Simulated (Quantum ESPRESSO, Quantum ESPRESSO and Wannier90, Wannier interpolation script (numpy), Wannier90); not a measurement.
# Strain and the Hall conductivities of Mo

Aim: follow the Hall conductivities of Mo as the cell is strained.

Method: PBE, plane waves, spinors with spin–orbit coupling; Wannier interpolation, in Quantum ESPRESSO and Wannier90.

### Step 1. The structure

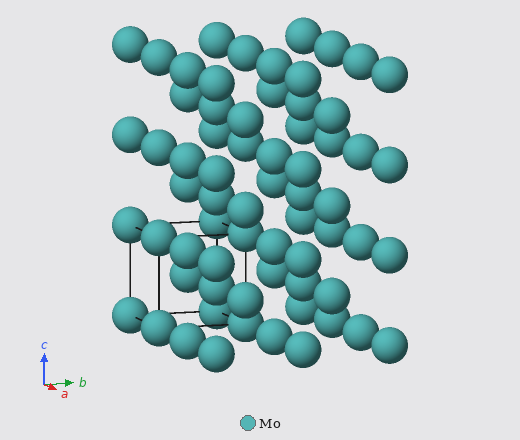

The starting structure, seen slightly off an axis (molybdenum teal). 3×2×3 cells are drawn. This picture shows the conventional cell, with its axes. Some periodic images of atoms are drawn too.

The cell is taken from the Crystallography Open Database. 

### Step 2. SCF on spinors, Quantum ESPRESSO

Without spin–orbit coupling the spin Hall conductivity of a non-magnetic crystal vanishes, so the run uses two-component states. It also sets the energy scale for the windows of the Wannier step.

scf.in reads:

```
&control
  calculation = 'scf', prefix = 'w', outdir = './tmp', pseudo_dir = './pseudo'
/
&system
  ibrav = 0, nat = 1, ntyp = 1
  ecutwfc = 68
  occupations = 'smearing', smearing = 'fd', degauss = 0.003675
  nbnd = 29
  noncolin = .true., lspinorb = .true.
/
&electrons
  conv_thr = 1e-09, mixing_beta = 0.4, mixing_mode = 'plain', electron_maxstep = 100
/
CELL_PARAMETERS angstrom
 -1.57341500 1.57341500 1.57341500
 1.57341500 -1.57341500 1.57341500
 1.57341500 1.57341500 -1.57341500
ATOMIC_SPECIES
 Mo 1.0 Mo.upf
ATOMIC_POSITIONS crystal
 Mo 0.00000000 0.00000000 0.00000000
K_POINTS automatic
 9 9 9 0 0 0
```

On the command line:

```
$ OMP_NUM_THREADS=1 mpirun -n 4 pw.x -nk 4 -in scf.in > scf.out
```

Log:

```text
[excerpt: banner, timings and solver notes left out]
Program PWSCF v.7.5 starts
     bravais-lattice index     =            0
     lattice parameter (alat)  =       5.1499  a.u.
     unit-cell volume          =     105.1445 (a.u.)^3
     number of atoms/cell      =            1
     number of atomic types    =            1
     number of electrons       =        14.00
     number of Kohn-Sham states=           29
[...]
Called by electrons:
     Called by c_bands:
     Called by *egterg:
     Called by h_psi:
                                        0.00s GPU  (     295 calls)
     General routines
     Parallel routines
=------------------------------------------------------------------------------=
   JOB DONE.
=------------------------------------------------------------------------------=
=------------------------------------------------------------------------------=
   JOB DONE.
=------------------------------------------------------------------------------=
[key lines of the parts left out:]
!    total energy              =    -140.54741425 Ry
the Fermi energy is    21.4331 ev
convergence has been achieved in   8 iterations
```

Wall time 6.7 s (4 MPI ranks of Arm Neoverse V2, shared host); 26 s of CPU time.

This step gave:

| Item | Value |
| --- | --- |
| Fermi energy | 21.43 eV |

The run, held to time reversal, converged; its Fermi energy lies at 21.43 eV on this program's zero.

### Step 3. States on the Wannier mesh

This interface needs every point of a uniform mesh, without symmetry, and many empty states for the outer window.

nscf.in reads:

```
&control
  calculation = 'nscf', prefix = 'w', outdir = './tmp', pseudo_dir = './pseudo', verbosity = 'low'
/
&system
  ibrav = 0, nat = 1, ntyp = 1
  ecutwfc = 68
  occupations = 'smearing', smearing = 'fd', degauss = 0.003675
  nbnd = 46
  noncolin = .true., lspinorb = .true.
  nosym = .true., noinv = .true.
/
&electrons
  conv_thr = 1e-09, mixing_beta = 0.4, mixing_mode = 'plain', electron_maxstep = 100, diago_full_acc = .true.
/
CELL_PARAMETERS angstrom
 -1.57341500 1.57341500 1.57341500
 1.57341500 -1.57341500 1.57341500
 1.57341500 1.57341500 -1.57341500
ATOMIC_SPECIES
 Mo 1.0 Mo.upf
ATOMIC_POSITIONS crystal
 Mo 0.00000000 0.00000000 0.00000000
K_POINTS crystal
216
 0.0000000000 0.0000000000 0.0000000000 0.00462963
 0.0000000000 0.0000000000 0.1666666667 0.00462963
 0.0000000000 0.0000000000 0.3333333333 0.00462963
 ... (the rest of the uniform mesh)
```

On the command line:

```
$ OMP_NUM_THREADS=1 mpirun -n 4 pw.x -nk 4 -in nscf.in > nscf.out
```

Log:

```text
[excerpt: banner, timings and solver notes left out]
[banner, memory and clock lines left out]
     bravais-lattice index     =            0
     lattice parameter (alat)  =       5.1499  a.u.
     unit-cell volume          =     105.1445 (a.u.)^3
     number of atoms/cell      =            1
     number of atomic types    =            1
     number of electrons       =        14.00
     number of Kohn-Sham states=           46
     kinetic-energy cutoff     =      68.0000  Ry
     charge density cutoff     =     272.0000  Ry
[...]
Dense  grid:     7935 G-vectors     FFT dimensions: (  27,  27,  27)
     The potential is recalculated from file :
     ./tmp/w.save/charge-density
     Starting wfcs are   20 randomized atomic wfcs +   26 random wfcs
     Band Structure Calculation
     End of band structure calculation
     Number of k-points >= 100: set verbosity='high' to print the bands.
     the Fermi energy is    21.4245 ev
     (compare with:    21.4331 eV, computed in scf)
     XML data file, pseudopotentials, collected wavefunctions
                                        0.00s GPU  (    1898 calls)
                                        0.00s GPU  (    1898 calls)
```

Wall time 55 s (4 MPI ranks); 3.7 min of CPU time.

### Step 4. The interface to Wannier90

Overlaps between neighbouring points give spreads and the position operator; the spin matrices serve the spin current.

pw2wan.in reads:

```
&inputpp
  outdir = './tmp', prefix = 'w', seedname = 'w'
  write_mmn = .true., write_amn = .true., write_spn = .true., spn_formatted = .true.
/
```

On the command line:

```
$ OMP_NUM_THREADS=1 mpirun -n 4 pw2wannier90.x -in pw2wan.in > pw2wannier90.out
```

Log:

```text
[excerpt: banner, timings and solver notes left out]
[banner, memory and clock lines left out]
     Reading nscf_save data
     ./tmp/w.save/
     IMPORTANT: XC functional enforced from input :
     Exchange-correlation= PBE
                           (   1   4   3   4   0   0   0)
     Any further DFT definition will be discarded
     Please, verify this is what you really want
     Reading collected, re-writing distributed wavefunctions
      Spin CASE ( non-collinear )
  Wannier mode is: standalone
  -----------------
  *** Reading nnkp
  -----------------
[...]
0.000000    0.000000    0.000000  1  1  1    1.000000
[... cut ...]
  *** Compute  A projections
  Number of local k points =      216
  AMN calculated
  ---------------
  *** Compute  M
  ---------------
  Number of local k points =      216
  MMN calculated
  ------------------
  *** Compute  Spin
  ------------------
  Number of local k points =      216
  SPIN calculated
  *** Orbital terms are not computed
  *** SHC terms are not computed
  ----------------
  *** Write bands
  ----------------
  *** Plot info is not printed
  *** Parity info is not printed
  ------------
  *** Stop pp
  ------------
     Internal routines:
     Internal routines:
```

Wall time 20 s (4 MPI ranks); 78 s of CPU time.

### Step 5. Wannier90

Wannier90 first disentangles the subspace, then fixes the gauge.

w.win reads:

```
num_wann = 18
num_bands = 38
exclude_bands = 1-8
dis_win_max = 62.33
dis_froz_max = 24.43
dis_num_iter = 200
dis_conv_tol = 1e-7
dis_mix_ratio = 0.8
num_iter = 200
conv_tol = 1e-6
conv_window = 4
num_print_cycles = 50
guiding_centres = true
spinors = true
spn_formatted = true
write_u_matrices = true
begin projections
f=0.000000,0.000000,0.000000:s;p;d
end projections
begin unit_cell_cart
ang
 -1.57341500 1.57341500 1.57341500
 1.57341500 -1.57341500 1.57341500
 1.57341500 1.57341500 -1.57341500
end unit_cell_cart
begin atoms_frac
Mo 0.00000000 0.00000000 0.00000000
end atoms_frac
mp_grid = 6 6 6
begin kpoints
 0.0000000000 0.0000000000 0.0000000000
 0.0000000000 0.0000000000 0.1666666667
 0.0000000000 0.0000000000 0.3333333333
 ... (the rest of the uniform mesh)
end kpoints
```

On the command line:

```
$ OMP_NUM_THREADS=1 mpirun -n 4 wannier90.x w > wannier90.out
```

Log:

```text
[excerpt: banners, tables of k-points and intermediate centres left out]
                                    SYSTEM
                                    ------
                              Lattice Vectors (Ang)
                    a_1    -1.573415   1.573415   1.573415
                    a_2     1.573415  -1.573415   1.573415
                    a_3     1.573415   1.573415  -1.573415
                   Unit Cell Volume:      15.58080  (Ang^3)
                        Reciprocal-Space Vectors (Ang^-1)
                    b_1     0.000000   1.996671   1.996671
[...]
 All done: wannier90 exiting
```

Numbers from this step:

| Quantity | Value |
| --- | --- |
| gauge-invariant spread | 16.47 Å² |
| diagonal spread | 0.008182 Å² |
| off-diagonal spread | 3.092 Å² |
| total spread | 19.57 Å² |

Interpolated by postw90 (geninterp) along a path through the zone, the model misses the run's bands near the Fermi energy by 13 meV r.m.s. (48 meV at most).

### Step 6. Berry-phase sums

Now the model is summed over the zone. Several meshes show the convergence; the finer ones use the symmetry of the state to skip equivalent points.

A script takes Wannier90's subspace and gauge as they are, with no iterations of its own, and reads the exact spin matrices. Pairs of states closer than 0.02 eV are damped in the spin and orbital sums (the key broadening serves the optics alone). Meshes are rounded to multiples of the Wannier mesh, and the results are averaged over the point group, which imposes its zeros and equalities. The key l_leaves_out drops the listed p shells from the orbital operator. 

berry.in reads:

```
seed = w
model = wannier90
reduce_mesh = true
fermi_energy = 21.43306
temperature = 300
threads = 4
electrons = 6
meshes = 42 42 42  96 96 96  144 144 144
outer_window = 14.02 62.33
frozen_window = 14.02 24.43
l_leaves_out = 2  # p shells of the metals
broadening = 0.05
```

On the command line:

```
$ python berry.py berry.in
```

Log:

```text
Wannier interpolation of Berry-phase quantities

 bands 38, functions 18, k-points 216 (6 6 6), neighbours 12
 states in the outer window: 30 to 36; frozen: 4 to 12
 subspace: Omega_I = 16.4686 A^2 [...]; least singular value of the projections 5.23e-02; [...]; share on the trial orbitals 0.9799
 total spread 19.5693 A^2
   n      centre (A)                     spread (A^2)
   1    0.8125    0.0001    0.0001     1.1777
   2    0.0002    0.0002   -0.8125     1.1777
   3   -0.0001    0.0000    0.8125     1.1776
   4   -0.8125   -0.0004   -0.0002     1.1777
   5   -0.8125   -0.0001   -0.0001     1.1777
   6    0.8125    0.0003    0.0002     1.1777
[...]
sums are averaged over 96 operations of the point group (48 with time reversal)
 Fermi level of the model for 6 electrons at 300 K: 21.4781 eV (+45 meV from the typed one)
 model ready after 4 s

 anomalous Hall conductivity at the Fermi level (S/cm)
   mesh            T = 0: yz          zx          xy    |  T: yz          zx          xy       seconds   points summed
   42   42   42          0.0         0.0         0.0  |         0.0         0.0         0.0       9.5     74088
   96   96   96          0.0         0.0         0.0  |         0.0         0.0         0.0       4.1     31320
  144  144  144          0.0         0.0         0.0  |         0.0         0.0         0.0      11.4     89208
 mesh 42 42 42: spin Hall z:xy x:yz y:zx    -265.8    -265.8    -265.8; orbital    4566.7    4566.7    4566.7; Nernst   0.000   0.000   0.000
 mesh 96 96 96: spin Hall z:xy x:yz y:zx    -267.4    -267.4    -267.4; orbital    4568.5    4568.5    4568.5; Nernst   0.000   0.000   0.000
 mesh 144 144 144: spin Hall z:xy x:yz y:zx    -267.9    -267.9    -267.9; orbital    4567.3    4567.3    4567.3; Nernst   0.000   0.000   0.000
 largest part removed by the averaging on the shifted mesh 42 42 42 (noise of model and mesh): ahc 0, shc 4, ohc 53

 at the Fermi level, T = 300 K: states below 6.001, density of states 0.580 /eV a cell
[...]
plasma energies xx yy zz (eV):    8.383    8.383    8.383
[...]
spin Hall conductivity ((hbar/e) S/cm); rows current, columns field
   x         0.0        0.0        0.0
             0.0        0.0     -267.9
             0.0      267.9        0.0
   y         0.0        0.0      267.9
             0.0        0.0        0.0
          -267.9        0.0        0.0
   z         0.0     -267.9        0.0
           267.9        0.0        0.0
             0.0        0.0        0.0
 orbital (atom-centred) Hall conductivity ((hbar/e) S/cm); rows current, columns field
   x         0.0        0.0        0.0
             0.0        0.0     4567.3
             0.0    -4567.3        0.0
   y         0.0        0.0    -4567.3
             0.0        0.0        0.0
          4567.3        0.0        0.0
   z         0.0     4567.3        0.0
         -4567.3        0.0        0.0
             0.0        0.0        0.0
[...]
done after 29 s
```

Run time: 29 s. Hardware: 4 threads; peak memory 0.33 GiB.

Counting electrons on the dense mesh moves the Fermi energy by +45 meV from the typed one; the mesh and smearing of the self-consistent run and the miss of the model all enter. All sums of the script use the moved value.

The model follows the run's bands within 1.5 eV of the Fermi energy to 13 meV r.m.s. and 48 meV at worst, inside the 50 and 400 meV that were set as limits.

On the meshes from coarse to fine the spin Hall component z:xy at 300 K reads -266, -267 and -268 (hbar/e) S/cm. The last step changes it by under 1 %, so at the Fermi energy the sum has settled for this model.

T = 300 K, mesh [144, 144, 144]. The spin Hall conductivity, z:xy = x:yz = y:zx by shift of the Fermi energy, zero at the neutral filling:

```csv
shift of the Fermi energy (eV),"spin Hall conductivity, z:xy = x:yz = y:zx ((hbar/e) S/cm)"
-1.4,-333
-1.2,-365
-1.0,-403
-0.8,-366
-0.6,-340
-0.4,-304
-0.2,-283
0.0,-268
0.2,-254
0.4,-234
0.6,-221
0.8,-212
1.0,-203
1.2,-176
1.4,78.4
```

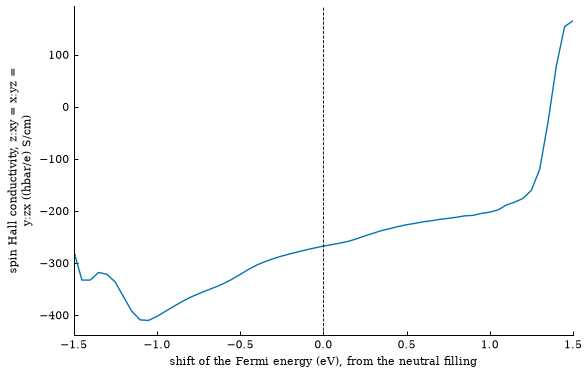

Spin Hall conductivity, z:xy = x:yz = y:zx, plotted against shift of the Fermi energy.

### Step 7. The state with spin–orbit coupling, Quantum ESPRESSO

The cell is changed (axial strain -0.040, counted from the unstrained cell), and the chain is run anew.

The cell differs from the one that the last finished run ended in (α 109.5 → 107.9°, β 109.5 → 107.9°, γ 109.5 → 112.7°; other edges change by under 0.2 %).

scf.in: that of step 2 with these lines changed.

```diff
@@ -14,5 +14,5 @@
 CELL_PARAMETERS angstrom
- -1.57341500 1.57341500 1.57341500
- 1.57341500 -1.57341500 1.57341500
- 1.57341500 1.57341500 -1.57341500
+ -1.60585996 1.60585996 1.51047840
+ 1.60585996 -1.60585996 1.51047840
+ 1.60585996 1.60585996 -1.51047840
 ATOMIC_SPECIES
```

On the command line:

```
$ OMP_NUM_THREADS=1 mpirun -n 4 pw.x -nk 4 -in scf.in > scf.out
```

Log:

```text
[excerpt: banner, timings and solver notes left out]
[banner, memory and clock lines left out]
     bravais-lattice index     =            0
     lattice parameter (alat)  =       5.1542  a.u.
     unit-cell volume          =     105.1445 (a.u.)^3
     number of atoms/cell      =            1
     number of atomic types    =            1
     number of electrons       =        14.00
     number of Kohn-Sham states=           29
[...]
The total energy is F=E-TS. E is the sum of the following terms:
     one-electron contribution =     -17.65842070 Ry
     hartree contribution      =      17.68894288 Ry
     xc contribution           =     -20.63739249 Ry
     ewald contribution        =    -119.93719227 Ry
     convergence has been achieved in   8 iterations
     XML data file, charge density, pseudopotentials, collected wavefunctions
                                        0.00s GPU  (     605 calls)
                                        0.00s GPU  (     605 calls)
[key lines of the parts left out:]
!    total energy              =    -140.54443997 Ry
the Fermi energy is    21.4537 ev
```

Elapsed: 13 s, on 4 MPI ranks.

Numbers from this step:

* Fermi energy: 21.45 eV

The run, held to time reversal, converged; its Fermi energy lies at 21.45 eV on this program's zero.

### Step 8. Wannier90

Wannier90 is run for this member, with up to 200 localisation steps.

w.win: that of step 5 with these lines changed.

```diff
@@ -3,4 +3,4 @@
 exclude_bands = 1-8
-dis_win_max = 62.33
-dis_froz_max = 24.43
+dis_win_max = 62.26
+dis_froz_max = 24.45
 dis_num_iter = 200
@@ -21,5 +21,5 @@
 ang
- -1.57341500 1.57341500 1.57341500
- 1.57341500 -1.57341500 1.57341500
- 1.57341500 1.57341500 -1.57341500
+ -1.60585996 1.60585996 1.51047840
+ 1.60585996 -1.60585996 1.51047840
+ 1.60585996 1.60585996 -1.51047840
 end unit_cell_cart
```

On the command line:

```
$ OMP_NUM_THREADS=1 mpirun -n 4 wannier90.x w > wannier90.out
```

Log:

```text
[excerpt: banners, tables of k-points and intermediate centres left out]
                                    SYSTEM
                                    ------
                              Lattice Vectors (Ang)
                    a_1    -1.605860   1.605860   1.510478
                    a_2     1.605860  -1.605860   1.510478
                    a_3     1.605860   1.605860  -1.510478
                   Unit Cell Volume:      15.58080  (Ang^3)
                        Reciprocal-Space Vectors (Ang^-1)
                    b_1    -0.000000   1.956330   2.079866
[...]
 All done: wannier90 exiting
```

Numbers from this step:

| Quantity | Value |
| --- | --- |
| gauge-invariant spread | 16.50 Å² |
| diagonal spread | 0.008080 Å² |
| off-diagonal spread | 3.181 Å² |
| total spread | 19.69 Å² |

Interpolated by postw90 (geninterp) along a path through the zone, the model misses the run's bands near the Fermi energy by 14 meV r.m.s. (50 meV at most).

(Continued in part 2 of 2.)

[Logs and program files are shortened in this print: banners, set-up blocks, solver, clock and traceback lines can be left out without a mark of their own.]

[Logs are printed without paths, hosts, clocks, repeated set-up lines and the standing remarks that a program may print on its own settings, such as how far it seeks lower states.]

[Hosts, paths, dates, database ids (printed as entryN), source tags and the programs' standing remarks are cut or masked in the printed files.]

[Where a cell is said to come from a database of computed structures, the database is the Materials Project.]

[Lattice constants of own cells that a recipe calls measured were typed without a cited source.]
